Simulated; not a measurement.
# ZrO2 (P2_1/c): V_Zr, q = −4

How does the lattice of ZrO2 (P2_1/c) respond to V_Zr at charge −4, and which states lie at the filling edge? The model is a cell of 96 host atoms with 1 Zr taken out.

Calculated with an electronic-structure code; plane-wave PAW DFT, r2SCAN; relaxation and single points of a defect supercell at fixed charge in a uniform background.

**1. Starting point**

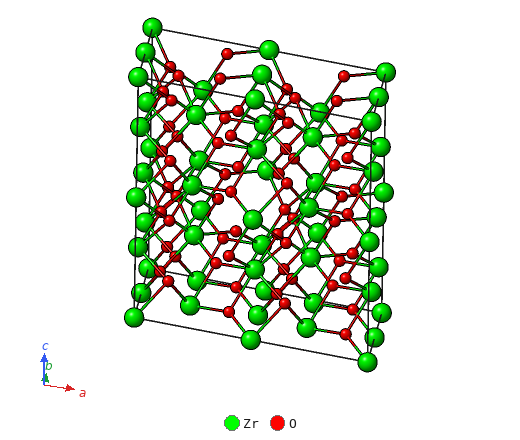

Start, viewed slightly off an axis; zirconium green, oxygen red. Bonds to atoms that aren't drawn are left out. Some periodic images of atoms are drawn too.

The cell holds 95 atoms: 31 Zr and 64 O. Its edges and angles: a = 10.304 Å, b = 10.454 Å, c = 10.658 Å, α = 90.0°, β = 99.4°, γ = 90.0°. It derives from ZrO2 (space group P2_1/c). Nearest the centre at fractional (0.638, 0.521, 0.605): O89 at 2.05 Å, O24 at 2.07 Å, O68 at 2.15 Å, O77 at 2.16 Å, O90 at 2.17 Å, O92 at 2.26 Å, O58 at 2.27 Å, Zr1 at 3.35 Å. The cell carries charge −4.

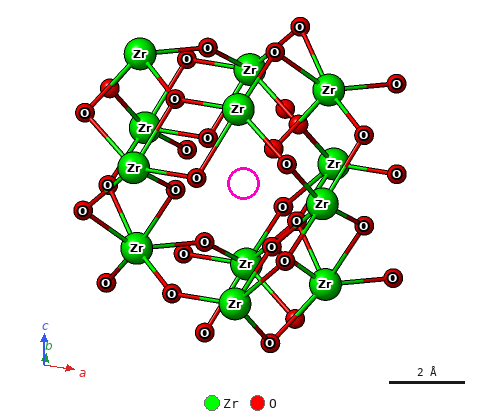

The atoms within 5 Å of the centre. A ring marks the centre wherever it is empty.

Known beforehand: the electronic dielectric constant, principal values (4.99, 5.46, 5.48), and the static one, principal values (17.55, 22.75, 24.92), computed on the host (DFPT, PBEsol, on the r2SCAN cell), and a cell off the functional's own equilibrium shifts the ionic part.

The cell's shortest repeat is 10.3 Å.

**2. Relaxation, r2SCAN**

Each atom starts 0.05 Å or so off its site in a random direction. Forces are taken at one point at (¼, ¼, ¼). The cell holds 4 electrons more than the neutral one, with a uniform background that keeps it neutral on the whole.

Contents of qm4.relax/input.yaml:

```yaml
crystal:
  lattice:
    - [10.30448695, 0.0, 0.0035282]
    - [0.0, 10.45403707, 0.0]
    - [-1.74354139, 0.0, 10.51483533]
  atoms:
    - { symbol: Zr, position: [0.36192815, 0.47894413, 0.39512011] }
    - { symbol: Zr, position: [0.36192815, 0.27105587, 0.14512011] }
[... 7 atom lines left out ...]
    - { symbol: O, position: [0.22480158, 0.37131398, 0.48895344] }
    - { symbol: O, position: [0.46539761, 0.33315555, 0.32798759] }
[... 1 atom line left out ...]
    - { symbol: Zr, position: [0.36192815, 0.47894413, 0.89512011] }
    - { symbol: Zr, position: [0.36192815, 0.27105587, 0.64512011] }
[... 5 atom lines left out ...]
    - { symbol: O, position: [0.22480158, 0.37868602, 0.73895344] }
[... 2 atom lines left out ...]
    - { symbol: O, position: [0.46539761, 0.33315555, 0.82798759] }
    - { symbol: O, position: [0.46539761, 0.41684445, 0.57798759] }
[... 4 atom lines left out ...]
    - { symbol: O, position: [0.03460239, 0.58315555, 0.42201241] }
[... 3 atom lines left out ...]
    - { symbol: O, position: [0.27519842, 0.62131398, 0.26104656] }
[... 1 atom line left out ...]
    - { symbol: O, position: [0.46539761, 0.83315555, 0.32798759] }
[... 2 atom lines left out ...]
    - { symbol: Zr, position: [0.36192815, 0.77105587, 0.64512011] }
[... 2 atom lines left out ...]
    - { symbol: O, position: [0.03460239, 0.58315555, 0.92201241] }
    - { symbol: O, position: [0.03460239, 0.66684445, 0.67201241] }
    - { symbol: O, position: [0.27519842, 0.62868602, 0.51104656] }
[... 1 atom line left out ...]
    - { symbol: O, position: [0.27519842, 0.62131398, 0.76104656] }
[... 1 atom line left out ...]
    - { symbol: O, position: [0.46539761, 0.83315555, 0.82798759] }
    - { symbol: O, position: [0.46539761, 0.91684445, 0.57798759] }
    - { symbol: Zr, position: [0.86192815, 0.47894413, 0.39512011] }
[... 1 atom line left out ...]
    - { symbol: Zr, position: [0.63807185, 0.22894413, 0.35487989] }
[... 4 atom lines left out ...]
    - { symbol: O, position: [0.72480158, 0.37868602, 0.23895344] }
[... 1 atom line left out ...]
    - { symbol: O, position: [0.72480158, 0.37131398, 0.48895344] }
[... 2 atom lines left out ...]
    - { symbol: Zr, position: [0.86192815, 0.47894413, 0.89512011] }
    - { symbol: Zr, position: [0.86192815, 0.27105587, 0.64512011] }
    - { symbol: Zr, position: [0.63807185, 0.22894413, 0.85487989] }
[... 2 atom lines left out ...]
    - { symbol: O, position: [0.53460239, 0.16684445, 0.67201241] }
    - { symbol: O, position: [0.77519842, 0.12868602, 0.51104656] }
    - { symbol: O, position: [0.72480158, 0.37868602, 0.73895344] }
    - { symbol: O, position: [0.77519842, 0.12131398, 0.76104656] }
    - { symbol: O, position: [0.72480158, 0.37131398, 0.98895344] }
    - { symbol: O, position: [0.96539761, 0.33315555, 0.82798759] }
    - { symbol: O, position: [0.96539761, 0.41684445, 0.57798759] }
[... 2 atom lines left out ...]
    - { symbol: Zr, position: [0.63807185, 0.72894413, 0.35487989] }
[... 1 atom line left out ...]
    - { symbol: O, position: [0.53460239, 0.58315555, 0.42201241] }
    - { symbol: O, position: [0.53460239, 0.66684445, 0.17201241] }
    - { symbol: O, position: [0.77519842, 0.62868602, 0.01104656] }
[... 1 atom line left out ...]
    - { symbol: O, position: [0.77519842, 0.62131398, 0.26104656] }
    - { symbol: O, position: [0.72480158, 0.87131398, 0.48895344] }
[... 3 atom lines left out ...]
    - { symbol: Zr, position: [0.86192815, 0.77105587, 0.64512011] }
    - { symbol: Zr, position: [0.63807185, 0.72894413, 0.85487989] }
    - { symbol: O, position: [0.53460239, 0.58315555, 0.92201241] }
    - { symbol: O, position: [0.53460239, 0.66684445, 0.67201241] }
    - { symbol: O, position: [0.77519842, 0.62868602, 0.51104656] }
    - { symbol: O, position: [0.72480158, 0.87868602, 0.73895344] }
    - { symbol: O, position: [0.77519842, 0.62131398, 0.76104656] }
[... 2 atom lines left out ...]
    - { symbol: O, position: [0.96539761, 0.91684445, 0.57798759] }
  host:
    repeats: [2, 2, 2]
    atoms:
      - { symbol: Zr, position: [0.72385629, 0.95788826, 0.79024022] }
      - { symbol: Zr, position: [0.72385629, 0.54211174, 0.29024022] }
      # ... 10 more atoms of the perfect host
total_charge: -4
basis:
  ecutwfc: 500
  xc_grid: 2
hamiltonian:
  xc: r2scan
  pseudopotentials: { kind: paw, paw: { folder: soft_1 } }
kpoints:
  mp_grid: { grid: [1, 1, 1], shift: [0.25, 0.25, 0.25] }
scf:
  occupations: { method: fixed }
  max_iter: 60
output:
  forces: true
  charged_corrections:
    epsilon: [[5.41, 0.0, 0.17], [0.0, 5.46, 0.0], [0.17, 0.0, 5.06]]
    static_epsilon: [[24.57, 0.0, 1.56], [0.0, 22.75, 0.0], [1.56, 0.0, 17.9]]
    defect_position: [0.638072, 0.521056, 0.60488]
relax:
  f_tol: 0.02
  max_steps: 80
  random_displacement: { amplitude: 0.05, seed: 8813 }
checkpoint:
  write: "../qm4.relax.run"
  compress: false
  write_wavefunctions: true
  write_every: 100000
```

The run is started by

```sh
dft run input.yaml --threads 32 --pin off --max-ram 56524MiB --backend cuda --events-out ev --progress --plain --runs-dir out --max-vram 78GiB
```

Numbers of over 12 decimals in the logs are rounded to 6 here.

Output:

```text
[... repeated set-up lines and file paths are left out, and long positions are rounded to six places ...]
Engine: dft, aarch64-unknown-linux-gnu
Pseudopotentials: kind: paw
Pseudopotential: Zr, paw, valence charge 12, recommended cutoff 500 eV (meta_gga), soft_1/Zr.paw
Pseudopotential: O, paw, valence charge 6, recommended cutoff 500 eV (meta_gga), soft_1/O.paw
Functional definition: r2SCAN
  parameter k0 = 0.174
  parameter k1 = 0.065
  parameter a1 = 4.9479
  exchange = r2scan_x(k0 = k0, k1 = k1, a1 = a1)
  correlation = r2scan_c
[...]
Crystal: 95 atoms, lattice volume = 1132.759 Å³
Basis set: ecut = 500 eV, 28759 PW (Γ), exchange–correlation on 160×160×160 points (8 copies of the dense FFT grid, shifted against one another)
Bands: 475, of which v1, the nominal top of the filled ones, is band 380 counted from 1 (379 counted from 0)
Symmetry: 1 space group operations
k-points: 1
Non-local potential: Zr, projectors of the file, l = 0: 3, l = 1: 2, l = 2: 2, l = 3: 1
Non-local potential: O, projectors of the file, l = 0: 2, l = 1: 2, l = 2: 1
PAW form: soft (Blöchl's): semilocal exchange-correlation on the pseudo side does not see the compensation charge
PAW frozen core: Zr, regenerated for the run's functional (the file was generated under x = pbe(κ = 0.804, μ = 0.219515), c = pbe(β = 0.066725))
PAW frozen core: O, regenerated for the run's functional (the file was generated under x = pbe(κ = 0.804, μ = 0.219515), c = pbe(β = 0.066725))
PAW one-centre angular grid: Zr, 590 points (default); XC on 160 Gauss nodes
PAW one-centre angular grid: O, 302 points (default); XC on 160 Gauss nodes
Initial density: superposition of atomic densities (chi_scale 0.1, normalization cell, long waves kept (reshape's long-wave potential 0.51 eV rms))
Initial wavefunctions: pseudopotential atomic-orbital guess
[...]
Functional: x = r2scan, c = r2scan; τ floored in thin density (d = 2e-4 eV/Å³)
SCF iter   1: F=—  HF=-166558.461501 eV  |F-HF|=—  |Δ(HF+E_count)|=         —  Δρ=5.71e-2  dr2=3.57e1  dr2_τ=7.67e0  ethr=3.10e-3  ⟨swp⟩=6.0  Hψ=1692  notcnv=0  defer=91
preconditioner: auto → Resta (q_TF=auto, 2.553 Å⁻¹)  ε∞=5.2  [insulator: Δε(μ)=1.915 eV  Ē_g=12.184 eV  n_scr=316 (ndim 8)  ℏωp=25.0 eV  f_vac=0.002  ε∞_Penn≈5.2]
SCF iter   2: F=—  HF=-166562.918525 eV  |F-HF|=—  |Δ(HF+E_count)|=    4.46e0  Δρ=3.44e-2  dr2=1.00e1  dr2_τ=1.00e0  ethr=3.10e-3  ⟨swp⟩=2.0  Hψ=768  notcnv=0  defer=89
[...]
SCF iter  10: F=-166565.495972 eV  HF=-166565.495972 eV  |F-HF|=2.30e-8  |Δ(HF+E_count)|=   1.33e-6  Δρ=1.50e-5  dr2=2.35e-6  dr2_τ=2.38e-7  ethr=1.32e-9  ⟨swp⟩=5.0  Hψ=1420  notcnv=0
SCF 1 converged in 10 iterations: F = -166565.495972 eV  dr2 = 2.35e-6
  greatest PAW one-centre occupation: 1.005 electrons in one spin orbital (limit 2), on the Zr atom at site 63 (counted from 0), in its partial waves of l = 0
relax step   1: F+E_penalty+E_count = -166565.49597206 eV  Δ(F+E_penalty+E_count) = +0.000e0 eV  max|allowed force component| = 4.756e0 eV/Å  Δτ_max = 0.0000 Å  (10 SCF iters, dr2 threshold 1.00e-5 eV, accepted)
[... the SCF cycles and remarks between the steps are left out from here to the last step ...]
relax step   2: F+E_penalty+E_count = -166571.34328003 eV  Δ(F+E_penalty+E_count) = -5.847e0 eV  max|allowed force component| = 9.264e-1 eV/Å  Δτ_max = 0.1999 Å  (7 SCF iters, dr2 threshold 1.00e-4 eV, accepted)
relax step   3: F+E_penalty+E_count = -166571.83961423 eV  Δ(F+E_penalty+E_count) = -4.963e-1 eV  max|allowed force component| = 4.431e-1 eV/Å  Δτ_max = 0.2000 Å  (7 SCF iters, dr2 threshold 5.36e-5 eV, accepted)
relax step   4: F+E_penalty+E_count = -166571.92999032 eV  Δ(F+E_penalty+E_count) = -9.038e-2 eV  max|allowed force component| = 2.577e-1 eV/Å  Δτ_max = 0.1759 Å  (7 SCF iters, dr2 threshold 1.23e-5 eV, accepted)
relax step   5: F+E_penalty+E_count = -166571.97844485 eV  Δ(F+E_penalty+E_count) = -4.845e-2 eV  max|allowed force component| = 6.053e-2 eV/Å  Δτ_max = 0.0981 Å  (6 SCF iters, dr2 threshold 1.52e-5 eV, accepted)
[...]
SCF 6 converged in 7 iterations: F = -166571.980062 eV  dr2 = 1.46e-8
relax step   6: F+E_penalty+E_count = -166571.98006248 eV  Δ(F+E_penalty+E_count) = -1.618e-3 eV  max|allowed force component| = 1.980e-2 eV/Å  Δτ_max = 0.0058 Å  (7 SCF iters, accepted)
[...]
SCF 7 converged in 2 iterations: F = -166571.980062 eV  dr2 = 3.09e-9
[...]
SCF converged after 2 iterations
[...]
- { symbol: Zr, position: [0.367145, 0.768809, 0.647639] }
    - { symbol: Zr, position: [0.137383, 0.729985, 0.853709] }
    - { symbol: Zr, position: [0.138792, 0.520373, 0.603154] }
    - { symbol: O, position: [0.037949, 0.583707, 0.923152] }
    - { symbol: O, position: [0.036317, 0.667938, 0.671877] }
    - { symbol: O, position: [0.275581, 0.629927, 0.510429] }
    - { symbol: O, position: [0.223282, 0.879554, 0.740097] }
    - { symbol: O, position: [0.275624, 0.620599, 0.761593] }
    - { symbol: O, position: [0.224237, 0.871801, 0.990646] }
    - { symbol: O, position: [0.461783, 0.831391, 0.836323] }
    - { symbol: O, position: [0.459717, 0.925512, 0.581942] }
    - { symbol: Zr, position: [0.854104, 0.481844, 0.401670] }
    - { symbol: Zr, position: [0.860774, 0.274966, 0.147308] }
    - { symbol: Zr, position: [0.639978, 0.228447, 0.357692] }
    - { symbol: Zr, position: [0.637587, 0.022105, 0.103854] }
    - { symbol: O, position: [0.534322, 0.081064, 0.421001] }
    - { symbol: O, position: [0.536288, 0.170795, 0.168262] }
    - { symbol: O, position: [0.775384, 0.131415, 0.011638] }
    - { symbol: O, position: [0.721888, 0.380435, 0.239848] }
    - { symbol: O, position: [0.775304, 0.121580, 0.262219] }
    - { symbol: O, position: [0.735154, 0.358558, 0.484683] }
    - { symbol: O, position: [0.963658, 0.335249, 0.327040] }
    - { symbol: O, position: [0.966104, 0.416728, 0.077341] }
    - { symbol: Zr, position: [0.858888, 0.481094, 0.892285] }
    - { symbol: Zr, position: [0.856454, 0.276970, 0.646604] }
    - { symbol: Zr, position: [0.640921, 0.233815, 0.854371] }
    - { symbol: Zr, position: [0.638007, 0.020776, 0.606959] }
    - { symbol: O, position: [0.536465, 0.079149, 0.920118] }
    - { symbol: O, position: [0.536987, 0.170059, 0.672012] }
    - { symbol: O, position: [0.774859, 0.123532, 0.513956] }
    - { symbol: O, position: [0.735033, 0.368380, 0.754397] }
    - { symbol: O, position: [0.776304, 0.118134, 0.762179] }
    - { symbol: O, position: [0.722881, 0.373586, 0.994745] }
    - { symbol: O, position: [0.974105, 0.340030, 0.826983] }
    - { symbol: O, position: [0.965900, 0.419689, 0.580468] }
    - { symbol: Zr, position: [0.860526, 0.977122, 0.398168] }
    - { symbol: Zr, position: [0.858593, 0.770628, 0.144225] }
    - { symbol: Zr, position: [0.639167, 0.726301, 0.357569] }
    - { symbol: Zr, position: [0.637051, 0.523581, 0.106135] }
    - { symbol: O, position: [0.535027, 0.578270, 0.391396] }
    - { symbol: O, position: [0.537941, 0.679629, 0.160942] }
    - { symbol: O, position: [0.774391, 0.627168, 0.012463] }
    - { symbol: O, position: [0.724455, 0.880560, 0.239521] }
    - { symbol: O, position: [0.773865, 0.621242, 0.256253] }
    - { symbol: O, position: [0.718974, 0.873127, 0.491006] }
    - { symbol: O, position: [0.964117, 0.833088, 0.327025] }
    - { symbol: O, position: [0.964875, 0.917385, 0.078986] }
    - { symbol: Zr, position: [0.860888, 0.977037, 0.894522] }
    - { symbol: Zr, position: [0.854717, 0.761410, 0.643955] }
    - { symbol: Zr, position: [0.635579, 0.722933, 0.845422] }
    - { symbol: O, position: [0.535077, 0.577722, 0.919414] }
    - { symbol: O, position: [0.535841, 0.683618, 0.671114] }
    - { symbol: O, position: [0.790451, 0.639975, 0.497546] }
    - { symbol: O, position: [0.724163, 0.879781, 0.739917] }
    - { symbol: O, position: [0.792241, 0.632102, 0.773612] }
    - { symbol: O, position: [0.724897, 0.870815, 0.989001] }
    - { symbol: O, position: [0.969226, 0.837949, 0.828637] }
    - { symbol: O, position: [0.963767, 0.914020, 0.577549] }
```

Elapsed: 8.3 s, on 1 × NVIDIA GB200 with 32 threads of Arm Neoverse V2, shared host; peak memory 2.1 GiB; 24 s of CPU time.

(Continued in part 2 of 2.)

[Logs are printed without paths, hosts, clocks, repeated set-up lines and the standing remarks that a program may print on its own settings, such as how far it seeks lower states.]

[Hosts, paths, dates, database ids (printed as entryN), source tags and the programs' standing remarks are cut or masked in the printed files.]

[A defect's name tells the site on which it was built; relaxed atoms can leave that site.]

[For some hosts the program warned that the k-mesh of the response run may be too coarse for force constants and the static dielectric constant; such warnings are not shown here.]
